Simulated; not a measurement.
**Formation energy and levels of the self-interstitial C_i (6-fold void) in C (Fd-3m)**

Wanted: the transition levels of a self-interstitial in C (Fd-3m), from a cell of 128 host atoms with 1 C put in.

Main program and level: unnamed code; place-levels on PBEsol runs: charge-transition levels and formation energies with image-charge correction and potential alignment at the atomic sites.

Experimental background.

For C, diamond (bulk crystal), “Enhanced Electron Emission Performance and Air‐Surface Stability in ScO‐Terminated Diamond for Thermionic Energy Converters” (2024, pmc:11600692) quotes earlier work: band gap (experimental band gap used as input) 5.47 eV [Literature experimental gap used as input, no source or temperature given; indirect gap …].

Report form: the programs' logs are mostly left out.

### Step 1. Starting point

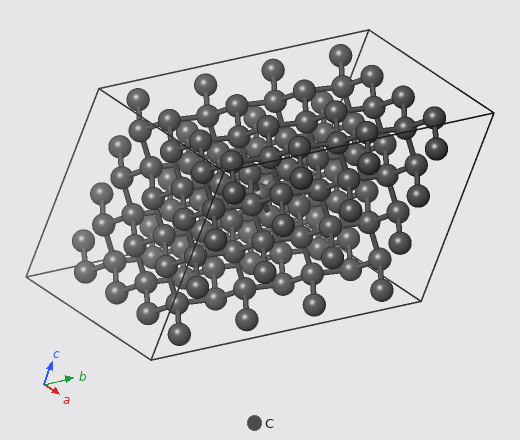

The cell as given, slightly off an axis (carbon dark grey).

The cell holds 129 atoms: 129 C. Its edges and angles: a = 10.052 Å, b = 10.052 Å, c = 10.052 Å, α = 60.0°, β = 60.0°, γ = 60.0°. It derives from C (space group Fd-3m). Nearest the centre at fractional (0.531, 0.156, 0.656): C129 at 0.00 Å, C78 at 1.47 Å, C72 at 1.47 Å, C70 at 1.47 Å, C79 at 1.47 Å, C77 at 1.47 Å, C71 at 1.47 Å, C48 at 2.31 Å.

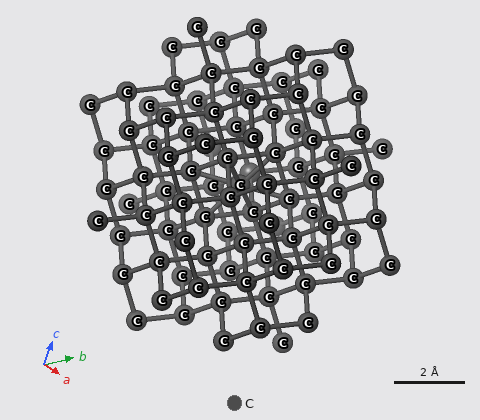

The atoms within 5 Å of the centre.

The host's dielectric constants go in as inputs: 5.87 for the electrons alone, 5.87 with the ions, from a response run on this crystal (DFPT, PBEsol) at that run's own cell.

The cell's shortest repeat is 10.1 Å.

### Step 2. What was run first

A transition level is the Fermi level at which two charge states cost the same, so each charge needs its own total energy, at its own relaxed structure.

Random displacements of about 0.05 Å break the site symmetry at the start, so that the relaxation can reach a distorted minimum if there is one. Forces are taken at one point at (¼, ¼, ¼). The cell holds 2 electrons more than the neutral one, with a uniform background that keeps it neutral on the whole.

The sampling was tested on the host first: at the k-points planned (1x1x1 shifted 0.25 0.25 0.25) its energy lies 0.034 eV an atom from the dense-mesh value, so the final energies take a denser sampling.

One of the inputs; charge, spin and start change from state to state.

qm2.relax/input.yaml reads:

```yaml
crystal:
  lattice:
    - [0.0, 1.7769015, 1.7769015]
    - [1.7769015, 0.0, 1.7769015]
    - [1.7769015, 1.7769015, 0.0]
  atoms:
    - { symbol: C, position: [0.0, 0.0, 0.0] }
    - { symbol: C, position: [0.25, 0.25, 0.25] }
  supercell: [4, 4, 4]
  defects:
    - { interstitial: { symbol: C, position: [0.53125, 0.15625, 0.65625] } }
total_charge: -2
basis:
  ecutwfc: 420
  xc_grid: 2
hamiltonian:
  xc: pbesol
kpoints:
  mp_grid: { grid: [1, 1, 1], shift: [0.25, 0.25, 0.25] }
scf:
  occupations: { method: fixed }
  max_iter: 60
output:
  forces: true
  charged_corrections: { epsilon: 5.87, static_epsilon: 5.87 }
relax:
  f_tol: 0.02
  max_steps: 80
  random_displacement: { amplitude: 0.05, seed: 7004 }
checkpoint:
  write: "../qm2.relax.run"
  compress: false
  write_wavefunctions: true
  write_every: 100000
```

Launch:

```sh
$ dft run input.yaml --threads 8 --pin off --max-ram 22609MiB --backend cpu --events-out ev --progress --plain --runs-dir out
```

Defect states can disperse in a cell of this size, so the energy is taken again at a 2×2×2 shifted mesh, on the relaxed structure.

The run of this state that the levels use, under PBEsol:

qm2.point/input.yaml reads:

```yaml
crystal:
  checkpoint: "../qm2.relax.run"
  host: checkpoint
total_charge: -2
basis:
  ecutwfc: 420
  xc_grid: 2
hamiltonian:
  xc: pbesol
kpoints:
  mp_grid: { grid: [2, 2, 2], shift: [0.5, 0.5, 0.5] }
scf:
  occupations: { method: fermi_dirac, width: 0.01 }
  max_iter: 60
output:
  forces: true
  eigenvalues: true
  charged_corrections:
    epsilon: 5.87
    static_epsilon: 5.87
    defect_position: [0.53125, 0.15625, 0.65625]
  eigenstates: { localisation: true }
  populations: true
checkpoint:
  read: "../qm2.relax.run"
  write: "../qm2.point.run"
  compress: false
  write_wavefunctions: false
  write_every: 100000
```

Relaxations under PBEsol at one point at (¼, ¼, ¼); times on 8 threads of Arm Neoverse V2, shared host:

| charge | moment (μB) | occupations | outcome | steps | largest displacement against the far atoms (Å) | time |
| --- | --- | --- | --- | --- | --- | --- |
| −2 | 0 | fixed | converged | 25 | 0.92 | 3.3 min |
| −1 | 1 | fixed | converged | 13 | 0.93 | 4.5 min |
| 0 | 0 | fixed | converged | 20 | 0.93 | 2.6 min |
| +1 | 1 | fixed | converged | 14 | 0.93 | 4.7 min |
| +2 | 0 | fixed | converged | 19 | 0.93 | 2.3 min |
| 0 | 2 | fixed | converged | 15 | 0.93 | 3.9 min |
| +2 | 2 | fixed | converged | 14 | 0.93 | 4.5 min |

Single points under PBEsol at a 2×2×2 shifted mesh; times on 8 threads of Arm Neoverse V2, shared host:

| charge | moment (μB) | occupations | outcome | time |
| --- | --- | --- | --- | --- |
| −2 | 0 | fermi-dirac | converged | 62 s |
| −1 | 1 | fermi-dirac | converged | 2.8 min |
| 0 | 0 | fermi-dirac | converged | 67 s |
| +1 | 1 | fermi-dirac | converged | 3.1 min |
| +2 | 0 | fermi-dirac | converged | 66 s |
| 0 | 2 | fermi-dirac | converged | 2.6 min |
| +2 | 2 | fermi-dirac | converged | 2.9 min |

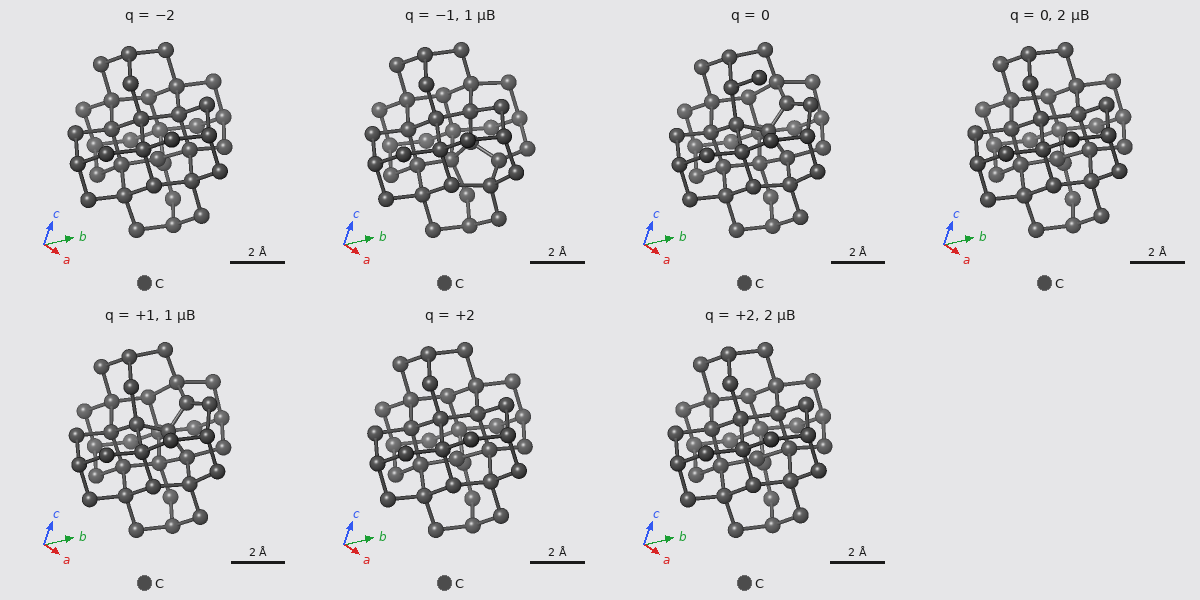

The structures near the centre after relaxation with PBEsol, by charge.

Distances (Å) from C129 to the nearest atoms after relaxation with PBEsol:

| charge | moment (μB) | 1. | 2. | 3. | 4. | 5. | 6. |
| --- | --- | --- | --- | --- | --- | --- | --- |
| −2 | 0 | C 1.30 | C 1.39 | C 1.39 | C 2.19 | C 2.19 | C 2.19 |
| −1 | 1 | C 1.29 | C 1.40 | C 1.40 | C 2.17 | C 2.17 | C 2.19 |
| 0 | 0 | C 1.28 | C 1.40 | C 1.40 | C 2.16 | C 2.16 | C 2.19 |
| 0 | 2 | C 1.30 | C 1.40 | C 1.41 | C 2.19 | C 2.19 | C 2.19 |
| +1 | 1 | C 1.29 | C 1.40 | C 1.40 | C 2.17 | C 2.18 | C 2.18 |
| +2 | 0 | C 1.29 | C 1.39 | C 1.40 | C 2.17 | C 2.17 | C 2.19 |
| +2 | 2 | C 1.29 | C 1.40 | C 1.41 | C 2.17 | C 2.18 | C 2.18 |

### Step 3. Levels against the band edges, PBEsol

A charged cell interacts with its images and the background, and its potential has another zero than the host's. place-levels removes the first by a point-charge model, screened by the static dielectric constant since the ions have relaxed around the charge, and the second by comparing potentials at atoms far from the defect.

The host is a run of the defect-free crystal in the same cutoffs, grids and k-points, so that basis and sampling errors cancel in part in the differences. The host is run in a cell of 2 atoms on a matching mesh. Its band edges are searched through the zone by a band path, so the gap is smaller than, or equal to, that on the mesh. Chemical potentials are energies per atom of C (diamond), run with the same functional and cutoff. Carbon is taken as diamond, which semilocal functionals can put about 0.1 eV an atom over graphite.

levels.point.yaml reads:

```yaml
host:
  run: host.point.run
states: [qm2.point.run, qm1_M1.point.run, q0.point.run, qp1_M1.point.run, qp2.point.run, q0_M2.point.run, qp2_M2.point.run]
geometry_from:
  qm2.point.run: qm2.relax.run
  qm1_M1.point.run: qm1_M1.relax.run
  q0.point.run: q0.relax.run
  qp1_M1.point.run: qp1_M1.relax.run
  qp2.point.run: qp2.relax.run
  q0_M2.point.run: q0_M2.relax.run
  qp2_M2.point.run: qp2_M2.relax.run
  host.point.run: host.relax.run
chemical_potentials:
  C:
    energy: -246.667945
    dataset: <sha256 of the dataset>
epsilon: 5.87
static_epsilon: 5.87
vertical:
  - { from: qm2.point.run, to: qm2.point_neutral.run }
  - { from: qm1_M1.point.run, to: qm1_M1.point_neutral.run }
  - { from: qp1_M1.point.run, to: qp1_M1.point_neutral.run }
  - { from: qp2.point.run, to: qp2.point_neutral.run }
  - { from: qp2_M2.point.run, to: qp2_M2.point_neutral.run }
```

Launch:

```sh
$ dft place-levels levels.point.yaml -- --threads 8 --pin off --max-ram 22609MiB
```

It took 1.6 s on 8 threads of Arm Neoverse V2, shared host.

Levels between the charges placed, in eV above the valence top:

|  | gap (eV) | (+2/+1) | (+1/0) | (0/−1) | (−1/−2) |
| --- | --- | --- | --- | --- | --- |
| PBEsol | 4.02 | 0.00 | 0.85 | 3.23 | 4.02 |

Corrections by state:

| charge | moment (μB) | image terms and alignment (eV) | band filling (eV) | ε used | over the lowest of its charge, as the program ranks them, band filling apart (eV) |
| --- | --- | --- | --- | --- | --- |
| +2 | 0.0 | 1.698 | -0.729 | 5.87 | 0.000 |
| +1 | 1.0 | 0.464 | - | 5.87 | 0.000 |
| 0 | 2.0 | 0.000 | - | - | 0.000 |
| −1 | 1.0 | 0.245 | - | 5.87 | 0.000 |
| −2 | 0.0 | 1.153 | -0.495 | 5.87 | 0.000 |
| +2 | 2.0 | 1.360 | - | 5.87 | 0.443 |
| 0 | 0.0 | 0.000 | - | - | 0.215 |

The charged structures listed were also run neutral, and place-levels reads from each pair, by the potential or the spins, how wide the charge is by which they differ; that can be the carrier of either run.

| charge | rms radius (Å) | spread where it is widest against the cell (Å) | wide from (Å) | reading |
| --- | --- | --- | --- | --- |
| +2 | 1.9 | 1.09 | 1.42 | narrow |
| +1 | 1.5 | 0.86 | 1.42 | narrow |
| −1 | 1.7 | 0.98 | 1.42 | narrow |
| −2 | 2.0 | 1.14 | 1.42 | narrow |

The neutral runs of these pairs need not share the spin of the lowest neutral state, and very wide values only mean spread over the cell.

From the program's caveats on the states, each cut to its opening words:

- charge +2, −2: it parts from the run that its charge is read beside by 2 carriers, of which the mean alone is read, by its potential at epsilon 5.87, taken for that of held [...]
- charge +2: a band-filling correction moves a carrier to the host's band edge, which changes its energy by -0.729 eV
- charge +2: the far atoms show a dipole or second moment of the defect's charge, for which the correction takes or leaves out 0.105 eV: further moments aren't read, and [...]
- charge −2: a band-filling correction moves a carrier to the host's band edge, which changes its energy by -0.495 eV
- charge −2: the far atoms show a dipole or second moment of the defect's charge, for which the correction takes or leaves out 0.157 eV: further moments aren't read, and [...]
- charge +2 (2 μB): it parts from the run at its places by a charge that spreads by about 1.8 Å along one vector (1.4 Å or more is wide), by its potential at epsilon 5.87, taken [...]
- charge +2 (2 μB): its moments are held at its close (magnetization.spin_locking), by a field of 0.575 eV a Bohr magneton, and its energy and levels are of the state that this [...]

Chemical potentials of the elements' reference phases, run alike. Formation energies (elemental references), with the Fermi level at the valence top and at the conduction bottom (gap 4.02 eV):

| charge | at valence top (eV) | at conduction bottom (eV) | correction included (eV) |
| --- | --- | --- | --- |
| +2 | 10.76 | 18.80 | 0.97 |
| +1 | 10.76 | 14.78 | 0.46 |
| 0 | 11.61 | 11.61 | 0.00 |
| −1 | 14.85 | 10.83 | 0.24 |
| −2 | 18.86 | 10.83 | 0.66 |

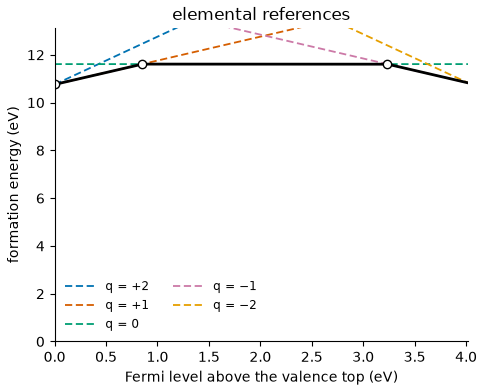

Formation energy against Fermi level; the thick line follows the lowest charge state and circles mark the transition levels.

### Step 4. Effect of the sampling

The relaxations' own energies give the levels at their sampling, for comparison.

levels.relax_mesh.yaml reads:

```yaml
host:
  run: host.relax.run
states: [qm2.relax.run, qm1_M1.relax.run, q0.relax.run, qp1_M1.relax.run, qp2.relax.run, q0_M2.relax.run, qp2_M2.relax.run]
chemical_potentials:
  C:
    energy: -246.667945
    dataset: <sha256 of the dataset>
```

Launch:

```sh
$ dft place-levels levels.relax_mesh.yaml -- --threads 8 --pin off --max-ram 22609MiB
```

The job ended after 0.4 s (8 threads).

Levels between neighbouring charges, in eV above the valence top:

|  | gap (eV) | (+2/+1) | (+1/0) | (0/−1) | (−1/−2) |
| --- | --- | --- | --- | --- | --- |
| one point at (¼, ¼, ¼) | 4.01 | -0.03 | 0.69 | 3.07 | 4.01 |
| a 2×2×2 shifted mesh | 4.02 | 0.00 | 0.85 | 3.23 | 4.02 |

Going from one point at (¼, ¼, ¼) to a 2×2×2 shifted mesh moves the levels that carry no band-filling term by up to 0.16 eV and formation energies against the elements by up to 0.44 eV; band-filling terms, which differ between samplings, are in these energies.

### Step 5. What came out

```yaml
gap_of_the_host: 4.02 eV (PBEsol)
level_plus_2_plus_1: 0.00 eV above the valence top (-0.73 eV above the valence top without the band-filling term)
level_plus_1_over_0: 0.85 eV above the valence top
level_0_minus_1: 3.23 eV above the valence top
level_minus_1_minus_2: 4.02 eV above the valence top, at the conduction bottom (4.51 eV above the valence top without the band-filling term)
lowest_of_the_charges_placed_just_above_the_valence_top_0p02_ev: +1
lowest_of_the_charges_placed_just_below_the_conduction_bottom_0p02_ev: −1
lowest_formation_energy_at_mid_gap_of_the_charges_run_elemental_references: 11.61 eV
```

**Reading.** Of the charges placed (−2, −1, 0, +1 and +2), the lowest changes at 0.85 eV (+1/0) and 3.23 eV (0/−1) above the valence top, in a gap of 4.02 eV. States placed: +2 at 0 μB and 2 μB; +1 at 1 μB; 0 at 2 μB and 0 μB; −1 at 1 μB; −2 at 0 μB. Other spin states or structures, where not listed, weren't placed. The program finds carriers beyond a band edge of the host and adds a band-filling term at charge −2 (-0.50 eV) and +2 (-0.73 eV); steps to such a charge show no bound level, and a defect level inside a band would be read the same way. Corrections reach 1.7 eV, so the cell is small for these charges and their levels are rough. At charge −2, −1, 0, +1 and +2 the atom put in ends up to 0.9 Å from its starting place, so the name tells the start alone and the levels can join different sites. Going from one point at (¼, ¼, ¼) to a 2×2×2 shifted mesh moves the levels that carry no band-filling term by up to 0.16 eV and formation energies against the elements by up to 0.44 eV; band-filling terms, which differ between samplings, are in these energies. Charge −2 ran without spin polarisation alone, with filled and empty levels under 1 eV apart; a triplet, if lower, would move its levels. Keep in mind: PBEsol makes the gap too small and tends to spread out bound carriers; force components of up to 0.48 eV/Å remain in a run at the final settings.

Calculation against experiment:

```
                             quantity  measured           PBEsol
band gap (least gap of the host) (eV)      5.47  4.02 (-1.45 eV)
```

Measured values from pmc:11600692 (2024).

How well it matches: The band gap is off by -1.45 eV: a clear miss. Local and semilocal functionals usually give gaps below the measured ones. Zero-point and thermal motion shift the measured gap.

[Logs are printed without paths, hosts, clocks, repeated set-up lines and the standing remarks that a program may print on its own settings, such as how far it seeks lower states.]

[Hosts, paths, dates, database ids (printed as entryN), source tags and the programs' standing remarks are cut or masked in the printed files.]

[Where a table of states has a column of steps, it counts the stored structures, which are thinned; the runs took as many ionic steps or more.]

[A defect's name tells the site on which it was built; relaxed atoms can leave that site.]

[For some hosts the program warned that the k-mesh of the response run may be too coarse for force constants and the static dielectric constant; such warnings are not shown here.]
